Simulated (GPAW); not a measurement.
## Optical response of NaH

Aim: the dielectric function of NaH, and the optical constants that follow from it.

Method: DFT, PBE, plane-wave PAW (GPAW data sets), scalar-relativistic, RPA, optical limit, in GPAW 26.7.0.

### 1. Starting point

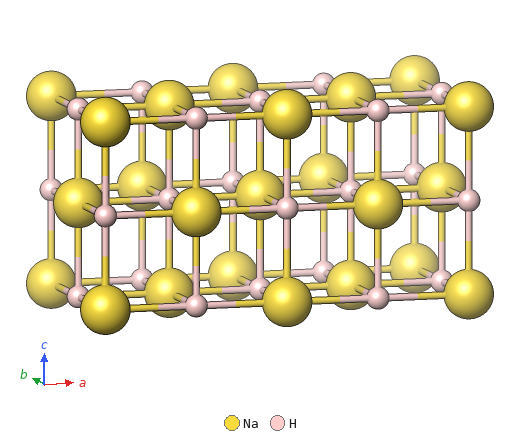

The cell as given, slightly off an axis (sodium yellow, hydrogen pink). 2×1×1 cells are drawn. This picture shows the conventional cell, with its axes. Some periodic images of atoms are drawn too.

### 2. Ground state

First the ground state: is it a metal or has it a gap?

This step: DFT, PBE, plane-wave PAW (GPAW data sets), scalar-relativistic, ground state (GPAW 26.7.0).

File gs.py:

```python
from ase import Atoms
from ase.dft.bandgap import bandgap
from gpaw import GPAW, PW, FermiDirac

atoms = Atoms(['Na', 'H'],
              cell=[[0.000000000000, 2.440000000000, 2.440000000000],
                    [2.440000000000, 0.000000000000, 2.440000000000],
                    [2.440000000000, 2.440000000000, 0.000000000000]],
              scaled_positions=[[0.000000000000, 0.000000000000, 0.000000000000],
                                [0.500000000000, 0.500000000000, 0.500000000000]],
              pbc=[True, True, True])
atoms.calc = GPAW(mode=PW(500), xc='PBE', kpts={'size': (8, 8, 8), 'gamma': True},
                  occupations=FermiDirac(0.05), maxiter=150, txt='gs.txt')
print('energy (eV)', atoms.get_potential_energy())
print('Fermi level (eV)', atoms.calc.get_fermi_level())
print('valence electrons', atoms.calc.get_number_of_electrons())
print('gap (eV)', bandgap(atoms.calc, output=None)[0])
print('direct gap (eV)', bandgap(atoms.calc, direct=True, output=None)[0])
atoms.calc.write('gs.gpw')
```

Started as:

```console
$ OMP_NUM_THREADS=1 python gs.py
```

Numbers of over 12 decimals in the logs are rounded to 6 here.

The program printed:

```text
__  _  _
 | _ |_)|_||  |
 |__||  | ||/\| - 26.7.0

Versions:
  Python: 3.12.14
  ASE:    3.29.0
  Numpy:  2.5.5
  Scipy:  1.18.1
  Libxc:  7.0.0

Input parameters:
  mode=PW(ecut=500.0),
  kpts=MonkhorstPack(size=(8, 8, 8), gamma=True),
  maxiter=150,
  occupations=Occupations(name='fermi-dirac', width=0.05, fixmagmom=False),
  xc=XC(name='PBE')

Diagonalizing LCAO Hamiltonian
Converting LCAO to pw mode

               H

       Na

Atoms  # Å, Bohr magnetons
|   | symbol |        x |        y |        z |    initial magnetic moments |
| 0 |     Na | 0.000000 | 0.000000 | 0.000000 | ( 0.0000,  0.0000,  0.0000) |
| 1 |      H | 2.440000 | 2.440000 | 2.440000 | ( 0.0000,  0.0000,  0.0000) |

Unit cell  # Å
| periodic |        x |        y |        z |  lengths |    angles |
|      yes | 0.000000 | 2.440000 | 2.440000 | 3.450681 | 60.000000 |
|      yes | 2.440000 | 0.000000 | 2.440000 | 3.450681 | 60.000000 |
|      yes | 2.440000 | 2.440000 | 0.000000 | 3.450681 | 60.000000 |

Number of symmetries: 48
Symmetry operations  # r_c * U_cc + t_c -> r_c
|    | kind |            matrix            |
|  0 |  σ   |  1, 0, 0,  1, 0,-1,  1,-1, 0 |
|  1 |  C2  |  1, 0, 0,  1,-1, 0,  1, 0,-1 |
|  2 |  E   |  1, 0, 0,  0, 1, 0,  0, 0, 1 |
|  3 |  σ   |  1, 0, 0,  0, 0, 1,  0, 1, 0 |
|  4 |  C4  |  1, 0,-1,  1, 0, 0,  1,-1, 0 |
|  5 |  S6  |  1, 0,-1,  1,-1, 0,  1, 0, 0 |
|  6 |  σ   |  1, 0,-1,  0, 1,-1,  0, 0,-1 |
|  7 |  C3  |  1, 0,-1,  0, 0,-1,  0, 1,-1 |
|  8 |  S6  |  1,-1, 0,  1, 0, 0,  1, 0,-1 |
|  9 |  C4  |  1,-1, 0,  1, 0,-1,  1, 0, 0 |
| 10 |  C3  |  1,-1, 0,  0,-1, 1,  0,-1, 0 |
| 11 |  σ   |  1,-1, 0,  0,-1, 0,  0,-1, 1 |
| 12 |  σ   |  0, 1, 0,  1, 0, 0,  0, 0, 1 |
| 13 |  C4  |  0, 1, 0,  0, 1,-1, -1, 1, 0 |
| 14 |  C3  |  0, 1, 0,  0, 0, 1,  1, 0, 0 |
| 15 |  S6  |  0, 1, 0, -1, 1, 0,  0, 1,-1 |
| 16 |  C2  |  0, 1,-1,  1, 0,-1,  0, 0,-1 |
| 17 |  σ   |  0, 1,-1,  0, 1, 0, -1, 1, 0 |
| 18 |  S4  |  0, 1,-1,  0, 0,-1,  1, 0,-1 |
| 19 |  C4  |  0, 1,-1, -1, 1, 0,  0, 1, 0 |
| 20 |  C3  |  0, 0, 1,  1, 0, 0,  0, 1, 0 |
| 21 |  σ   |  0, 0, 1,  0, 1, 0,  1, 0, 0 |
| 22 |  S6  |  0, 0, 1,  0,-1, 1, -1, 0, 1 |
| 23 |  C4  |  0, 0, 1, -1, 0, 1,  0,-1, 1 |
| 24 |  S4  |  0, 0,-1,  1, 0,-1,  0, 1,-1 |
| 25 |  C3  |  0, 0,-1,  0, 1,-1,  1, 0,-1 |
| 26 |  C2  |  0, 0,-1,  0,-1, 0, -1, 0, 0 |
| 27 |  S6  |  0, 0,-1, -1, 0, 0,  0,-1, 0 |
| 28 |  S4  |  0,-1, 1,  1,-1, 0,  0,-1, 0 |
| 29 |  C4  |  0,-1, 1,  0, 0, 1, -1, 0, 1 |
| 30 |  C2  |  0,-1, 1,  0,-1, 0,  1,-1, 0 |
| 31 |  σ   |  0,-1, 1, -1, 0, 1,  0, 0, 1 |
| 32 |  C3  |  0,-1, 0,  1,-1, 0,  0,-1, 1 |
| 33 |  S6  |  0,-1, 0,  0, 0,-1, -1, 0, 0 |
| 34 |  S4  |  0,-1, 0,  0,-1, 1,  1,-1, 0 |
| 35 |  C2  |  0,-1, 0, -1, 0, 0,  0, 0,-1 |
| 36 |  C2  | -1, 1, 0,  0, 1, 0,  0, 1,-1 |
| 37 |  S6  | -1, 1, 0,  0, 1,-1,  0, 1, 0 |
| 38 |  S4  | -1, 1, 0, -1, 0, 1, -1, 0, 0 |
| 39 |  C3  | -1, 1, 0, -1, 0, 0, -1, 0, 1 |
| 40 |  S6  | -1, 0, 1,  0, 0, 1,  0,-1, 1 |
| 41 |  C2  | -1, 0, 1,  0,-1, 1,  0, 0, 1 |
| 42 |  C3  | -1, 0, 1, -1, 1, 0, -1, 0, 0 |
| 43 |  S4  | -1, 0, 1, -1, 0, 0, -1, 1, 0 |
| 44 |  C2  | -1, 0, 0,  0, 0,-1,  0,-1, 0 |
| 45 |  i   | -1, 0, 0,  0,-1, 0,  0, 0,-1 |
| 46 |  σ   | -1, 0, 0, -1, 1, 0, -1, 0, 1 |
| 47 |  C2  | -1, 0, 0, -1, 0, 1, -1, 1, 0 |

BZ-sampling:
  Number of BZ points: 512
  Number of IBZ points: 29

  Monkhorst-Pack size: [8, 8, 8]
  Monkhorst-Pack shift: [0.0625, 0.0625, 0.0625]

K-points  # in reciprocal-cell coordinates
|     |                                coordinates |     weight |
|   0 | (  0.00000000,   0.00000000,   0.00000000) | 0.00195312 |
|   1 | (  0.12500000,   0.12500000,   0.00000000) | 0.01171875 |
|   2 | (  0.12500000,   0.12500000,   0.12500000) | 0.01562500 |
|   3 | (  0.25000000,   0.12500000,   0.12500000) | 0.02343750 |
|   4 | (  0.25000000,   0.25000000,   0.00000000) | 0.01171875 |
|   5 | (  0.25000000,   0.25000000,   0.12500000) | 0.04687500 |
|   6 | (  0.25000000,   0.25000000,   0.25000000) | 0.01562500 |
|   7 | (  0.37500000,   0.25000000,  -0.37500000) | 0.04687500 |
|   8 | (  0.37500000,   0.25000000,   0.12500000) | 0.04687500 |
|   9 | (  0.37500000,   0.25000000,   0.25000000) | 0.04687500 |
| ... |                                            |            |
|  28 | (  0.50000000,   0.50000000,   0.50000000) | 0.00781250 |

Plane wave coefficients: 754
Cutoff: 500.0 eV

Spin-components: 1 (collinear spins)
Bands:           8
Projectors:      8
Spin-degeneracy: 2
Datatype:        complex128

Parallelization:
  kpt:    1
  domain: 1
  band:   1

Density:
  Valence electrons: 8.0
  Components: 1
  Grid points: [18 18 18]
  Charge: 0.0  # |e|

Potential:
  Grid points: [18 18 18]

species:
  Na:
    name:    Sodium
    id:
    Z:       11.0
    valence: 7
    core:    4
    charge:  0.0  # [|e|]
    compensation charges:
      type: gauss
      rc: 0.37  # [Å]
      lmax: 2
    cutoffs:
      filter: 2.17  # [Å]
      core: 2.59  # [Å]
    projectors
    | kind |    occ | energy [eV] | rcut [Å] |
    |   3s |  1.000 |      -2.744 |    1.201 |
    |   2p |  6.000 |     -28.672 |    1.217 |
    |   3p |  0.000 |      -0.743 |    1.217 |
    |    s |        |      24.468 |    1.201 |
    |    d |        |       0.000 |    1.238 |

    Using partial waves for Na as LCAO basis

  H:
    name:    Hydrogen
    id:
    Z:       1.0
    valence: 1
    core:    0
    charge:  0.0  # [|e|]
    compensation charges:
      type: gauss
      rc: 0.15  # [Å]
      lmax: 2
    cutoffs:
      filter: 0.85  # [Å]
      core: 0.53  # [Å]
    projectors
    | kind |    occ | energy [eV] | rcut [Å] |
    |   1s |  1.000 |      -6.494 |    0.476 |
    |    s |        |      20.717 |    0.476 |
    |    p |        |       0.000 |    0.476 |

    Using partial waves for H as LCAO basis

Reference energy: -4431.100660  # eV

eigensolver:
  PPCG
  Converge bands: occupied
  niter=2

density mixing:
  MSR1-Mixer
  Pratt-step length: 0.05
  Maximum mixing coefficient: 0.75
  Old densities: 10
  SVD Regularization: 0.005
  Good broyden scale: 1.0
  Trust region scale: 1.0
  Backstep threshold: 4.0
  History deletion threshold: 6.0
  Fourier metric: weight=20.0, sigma=0.015

occupation numbers:
  Fermi-Dirac:
    width: 0.0500  # eV

poisson solver:
  ecut: 4000.0  # eV

xc functional:
  name: PBE with 2 nearest neighbor stencil

convergence criteria:
- Maximum [total energy] change in last 3 cyles: 0.0005 eV / valence electron
- Maximum integral of absolute [dens]ity change: 0.0001 electrons / valence electron
- Maximum integral of absolute [eigenst]ate change: 4e-08 eV^2 / valence electron
maximum number of iterations: 150

SCF iterations
|iter     |      energy | eigst |  dens |
|iter:   1||   -5.457759 | -0.61 |       |
|iter:   2||   -5.402471 | -3.30 | -1.00 |
|iter:   3||   -5.092265 | -2.11 | -1.03 |
|iter:   4||   -5.090258 | -3.21 | -1.71 |
|iter:   5||   -5.091410c| -4.25 | -2.19 |
|iter:   6||   -5.091422c| -5.92 | -3.25 |
|iter:   7||   -5.091423c| -7.51c| -3.92 |
|iter:   8||   -5.091423c| -7.93c| -4.37c|

Converged in 8 steps
SCF loop duration: 3.237 s (0.405 s/step)
Energy contributions relative to reference atoms: (reference = -4431.100660)

Energy contributions:
  Kinetic:           5.039760
  Coulomb:          -5.098765
  Zero:             -0.035416
  External:          0.000000
  Xc:               -4.997002
  Entropy:          -0.000000
  Spinorbit:         0.000000
  ----------------------------
  Free energy:      -5.091423
  Extrapolated:     -5.091423

dipole moment: (-4.555795, -4.555795, -4.555795)  # |e|*Ang

Fermi level: -0.014
Eigenvalues  # (at kpt = [0.000, 0.000, 0.000])
| band index |      eig [eV] | occ [0-2] |
|          0 |       -23.384 |     2.000 |
|          1 |       -23.384 |     2.000 |
|          2 |       -23.384 |     2.000 |
|          3 |        -4.765 |     2.000 |
|          4 |         8.945 |     0.000 |
|          5 |        14.975 |     0.000 |
|          6 |        14.975 |     0.000 |
|          7 |        14.975 |     0.000 |

Gap: 3.718 eV
Transition (v -> c):
  (s=0, k=16, n=3, [0.50, 0.25, -0.25]) -> (s=0, k=28, n=4, [0.50, 0.50, 0.50])
Direct/indirect transitions are different
Direct gap: 4.557 eV
Transition at: (s=0, k=28, n=3, [0.50, 0.50, 0.50])

--- standard output ---
energy (eV) -5.091423
Fermi level (eV) -0.014327
valence electrons 8.0
gap (eV) 3.717909
direct gap (eV) 4.556828
```

Run time: 4.7 s. Hardware: 1 thread of Arm Neoverse V1, shared host; peak memory 0.12 GiB.

Numbers from this step:

| Quantity | Value |
| --- | --- |
| energy | -5.091 eV |
| Fermi energy | -0.01433 eV |
| gap on the k-mesh | 3.718 eV |
| direct gap on the mesh | 4.557 eV |
| electrons | 8 |

There is a gap, 3.72 eV on this mesh (points off the mesh can give less), so no carriers' term is needed.

### 3. Bands for the response

At the fixed density, many empty bands are solved on the mesh of the response, since the spectrum sums over them.

This step: DFT, PBE, plane-wave PAW (GPAW data sets), scalar-relativistic, bands at fixed density (GPAW 26.7.0).

File nscf.py:

```python
from ase.dft.bandgap import bandgap
from gpaw import GPAW, FermiDirac

calc = GPAW('gs.gpw').fixed_density(kpts={'size': (12, 12, 12), 'gamma': True}, nbands=34, convergence={'bands': 28},
                                    occupations=FermiDirac(0.001), txt='nscf.txt')
print('gap (eV)', bandgap(calc, output=None)[0])
print('direct gap (eV)', bandgap(calc, direct=True, output=None)[0])
print('top band over the Fermi level (eV)', min(calc.get_eigenvalues(kpt=k)[27] for k in range(len(calc.get_ibz_k_points()))) - calc.get_fermi_level())
calc.write('full.gpw', mode='all')
```

Started as:

```console
$ OMP_NUM_THREADS=1 python nscf.py
```

The program printed:

```text
Diagonalizing LCAO Hamiltonian
Converting LCAO to pw mode
convergence criteria:
- Maximum integral of absolute [eigenst]ate change: 4e-08 eV^2 / valence electron
maximum number of iterations: 150

SCF iterations
|iter     |      energy | eigst |  dens |
|iter:   1||             | +3.75 |       |
|iter:   2||             | +2.06 |       |
|iter:   3||             | -0.15 |       |
|iter:   4||             | -1.64 |       |
|iter:   5||             | -3.35 |       |
|iter:   6||             | -4.54 |       |
|iter:   7||             | -5.23 |       |
|iter:   8||             | -5.93 |       |
|iter:   9||             | -6.54 |       |
|iter:  10||             | -7.09 |       |
|iter:  11||             | -7.56c|       |
SCF steps: 11
  __  _  _
 | _ |_)|_||  |
 |__||  | ||/\| - 26.7.0

Versions:
  Python: 3.12.14
  ASE:    3.29.0
  Numpy:  2.5.5
  Scipy:  1.18.1
  Libxc:  7.0.0

Input parameters:
  mode=PW(ecut=500.0),
  convergence={'bands': 28},
  gpts=array([18, 18, 18]),
  kpts=MonkhorstPack(size=(12, 12, 12), gamma=True),
  maxiter=150,
  nbands=34,
  occupations=Occupations(name='fermi-dirac', width=0.001, fixmagmom=False),
  parallel={},
  xc=XC(name='PBE')

--- standard output ---
gap (eV) 3.717909
direct gap (eV) 4.556828
top band over the Fermi level (eV) 42.839397
```

Elapsed: 39 s, on 1 thread; peak memory 0.17 GiB.

### 4. Dielectric function, RPA

Transitions between filled and empty bands, summed over the zone, give the optical response, so mesh, band count and broadening shape it.

The induced potential is part of this response.

This step: DFT, PBE, plane-wave PAW (GPAW data sets), scalar-relativistic, RPA, optical limit (GPAW 26.7.0).

File df.py:

```python
from gpaw.response.df import DielectricFunction

df = DielectricFunction('full.gpw', frequencies={'type': 'nonlinear', 'domega0': 0.03, 'omega2': 8},
                        ecut=50,
                        eta=0.15,
                        nbands=28,
                        txt='df.txt')
for direction in ['x']:
    df.get_dielectric_function(xc='RPA', direction=direction, filename=f'df_{direction}.csv')
```

Started as:

```console
$ OMP_NUM_THREADS=1 python df.py
```

The program printed:

```text
Using integrator: PointIntegrator
NonLinearFrequencyDescriptor(from 0.000 to 75.754 eV, 514 points)
Nonperiodic BCs:  [False False False]
Using integrator: PointIntegrator
NonLinearFrequencyDescriptor(from 0.000 to 75.754 eV, 514 points)
Nonperiodic BCs:  [False False False]

Calculating chi0 body with:
    Ground state adapter containing:
    Number of spins: 1
    Number of kpoints: 1728
    Number of irreducible kpoints: 72
    Number of completely occupied states: 4
    Number of partially occupied states: 4

    Linear response parametrization:
    q_c: [0.0, 0.0, 0.0]
    Number of frequency points: 514
    Planewave cutoff: 50.0
    Number of bands: 28
    Number of planewaves: 15
    Broadening (eta): 0.15

Integrating chi0 body.

Symmetries of q_c:
    Direct symmetries (Uq -> q): 48
    Indirect symmetries (TUq -> q): 0
In total 48 allowed symmetries.

72 groups of equivalent kpoints. 95.833333% reduction.

Integral kind: spectral function

Calculating chi0 optical extensions with:
    Ground state adapter containing:
    Number of spins: 1
    Number of kpoints: 1728
    Number of irreducible kpoints: 72
    Number of completely occupied states: 4
    Number of partially occupied states: 4

    Linear response parametrization:
    Number of frequency points: 514
    Planewave cutoff: 50.0
    Number of bands: 28
    Number of planewaves: 15
    Broadening (eta): 0.15
Integrating chi0 head and wings.

Symmetries of q_c:
    Direct symmetries (Uq -> q): 48
    Indirect symmetries (TUq -> q): 0
In total 48 allowed symmetries.

72 groups of equivalent kpoints. 95.833333% reduction.

Integral kind: spectral function wings
```

Elapsed: 5.1 s, on 1 thread; peak memory 0.18 GiB.

This step gave:

* electronic dielectric constant ε∞, mean over x, y and z (by symmetry where fewer were run): 2.819
* main peak of Im epsilon, first axis: 5.560 eV
* centre of weight of the strongest loss peak in the window: 10.64 eV

Values under the direct gap are tails of Lorentzian lines. The Im ε, E ∥ x by photon energy; read off at these points:

```csv
photon energy (eV),"Im ε, E ∥ x"
0.0,0
1.0,0.0159
2.0,0.0393
3.0,0.0908
4.0,0.308
5.0,4.86
5.6,7.70
6.0,4.70
7.0,1.76
8.0,1.07
9.0,0.978
10.0,0.543
11.0,0.500
12.0,0.513
13.0,0.406
```

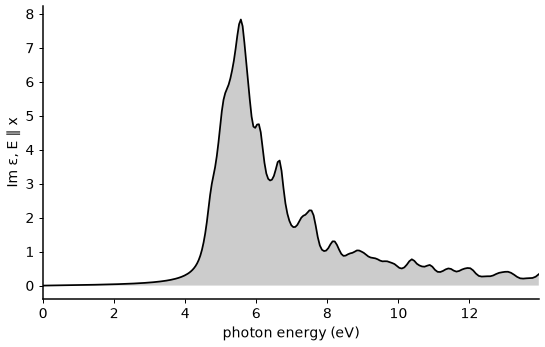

Im ε, E ∥ x, plotted against photon energy.

Table of Re ε, E ∥ x by photon energy:

```csv
photon energy (eV),"Re ε, E ∥ x"
0,2.82
1,2.87
2,3.05
3,3.45
4,4.54
5,6.25
6,-0.160
7,-0.665
8,-0.147
9,0.00553
10,0.199
11,0.233
12,0.377
13,0.536
```

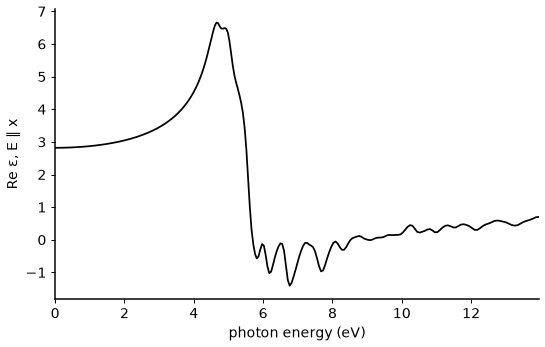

Re ε, E ∥ x, plotted against photon energy.

The Im ε, E ∥ x has structure finer than the step of the table below, so its rows give means over 1 eV, whole bins alone (the curve runs from 0 to 14.0 eV). Peaks (eV: height): without local fields 5.5: 9.73; with local fields 5.6: 7.84.

Values under the direct gap are tails of Lorentzian lines. The Im ε, E ∥ x by photon energy; means over each step:

```csv
photon energy (eV),without local fields,with local fields
1,0.0207,0.0162
2,0.0523,0.0404
3,0.128,0.0955
4,0.595,0.404
5,6.87,4.55
6,5.13,4.99
7,2.27,2.39
8,1.17,1.31
9,0.850,0.906
10,0.612,0.651
11,0.456,0.518
12,0.339,0.406
13,0.273,0.326
```

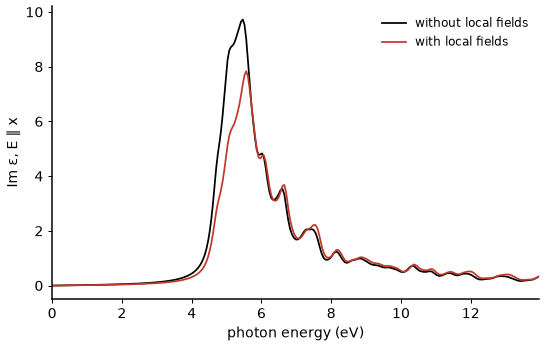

Im ε, E ∥ x against photon energy.

The reflectivity at normal incidence, E ∥ x has structure finer than the step of the table below, so its rows give means over 1 eV, whole bins alone (the curve runs from 0 to 14.0 eV). Peaks (eV: height): 5.7: 35.8, 6.8: 37.9, 7.7: 37.1, 8.3: 25.1, 10.5: 11.2.

The reflectivity at normal incidence, E ∥ x by photon energy; means over each step:

```csv
photon energy (eV),"reflectivity at normal incidence, E ∥ x (%)"
1,6.66
2,7.41
3,9.10
4,13.6
5,24.8
6,32.3
7,28.1
8,26.1
9,16.0
10,11.0
11,8.34
12,6.00
13,3.60
```

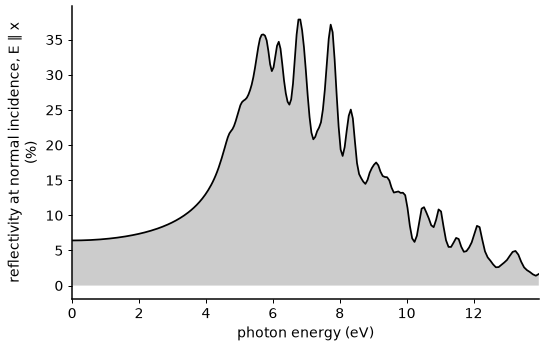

Reflectivity at normal incidence, E ∥ x, plotted against photon energy.

The loss function −Im 1/ε at q → 0, E ∥ x has structure finer than the step of the table below, so its rows give means over 1 eV, whole bins alone (the curve runs from 0 to 14.0 eV). Peaks (eV: height): 10.0: 1.63, 11.0: 1.71, 12.2: 1.63, 13.3: 1.10.

Values under the direct gap are tails of Lorentzian lines. Loss function −Im 1/ε at q → 0, E ∥ x against energy loss; means over each step:

```csv
energy loss (eV),"loss function −Im 1/ε at q → 0, E ∥ x"
1,0.00195
2,0.00428
3,0.00775
4,0.0164
5,0.0777
6,0.215
7,0.415
8,0.746
9,1.11
10,1.33
11,1.37
12,1.21
13,0.864
```

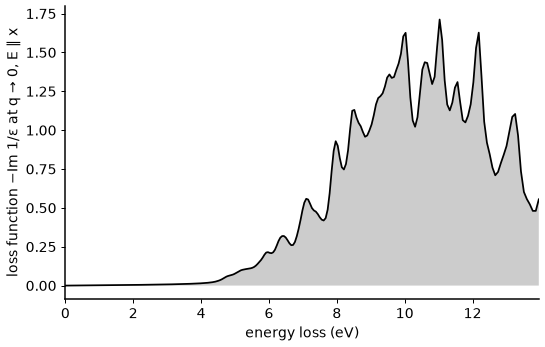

Loss function −Im 1/ε at q → 0, E ∥ x against energy loss.

Optical constants at common wavelengths, from n + ik = √ε:

```csv
wavelength (nm),n,k,R (%),1/α
1064,1.70,0.006,6.7,15 µm
800,1.72,0.008,7.0,8.1 µm
532,1.77,0.014,7.8,2.9 µm
405,1.87,0.026,9.2,1.3 µm
365,1.93,0.035,10.2,831 nm
308,2.14,0.075,13.3,326 nm
193,1.20,1.300,26.5,12 nm
```

Below the direct gap, k and the depth come from the tails of the Lorentzian lines, not from transitions.

Rows near the edge hang on the gap, which this functional as a rule makes too small, and phonon-assisted absorption is left out.

### 5. Outcome

| Property | Result |
| --- | --- |
| electronic dielectric constant ε∞, mean over x, y and z (by symmetry where fewer were run) (RPA) | 2.82 |
| main peak of Im epsilon, first axis | 5.56 eV |
| centre of weight of the strongest loss peak in the window, first axis | 10.6 eV |

**Reading.** At this level (PBE, RPA) NaH has ε∞ = 2.82 and n = 1.69 at 1550 nm, and Im ε peaks at 5.6 eV. On the mesh the gap is 3.72 eV and the least direct gap 4.56 eV, so on this mesh the band edges lie at different points. Local fields change the static value along x from 3.12 to 2.82 (-10 %). Distinct maxima of Im ε, read by a parabola through the highest points, lie at 5.56 eV (7.8), 6.64 eV (3.7) and 7.52 eV (2.2). Excitons and phonon-assisted transitions are missing; PBE gaps are as a rule too small, which pulls the onset down and ε∞ up. The sum runs over mesh points, so small or evenly spaced maxima can still be ripples of the mesh.

[Machine, clock and banner lines and Python warnings are left out of the logs.]

[Logs are printed without paths, hosts, clocks, repeated set-up lines and the standing remarks that a program may print on its own settings, such as how far it seeks lower states.]

[Hosts, paths, dates, database ids (printed as entryN), source tags and the programs' standing remarks are cut or masked in the printed files.]
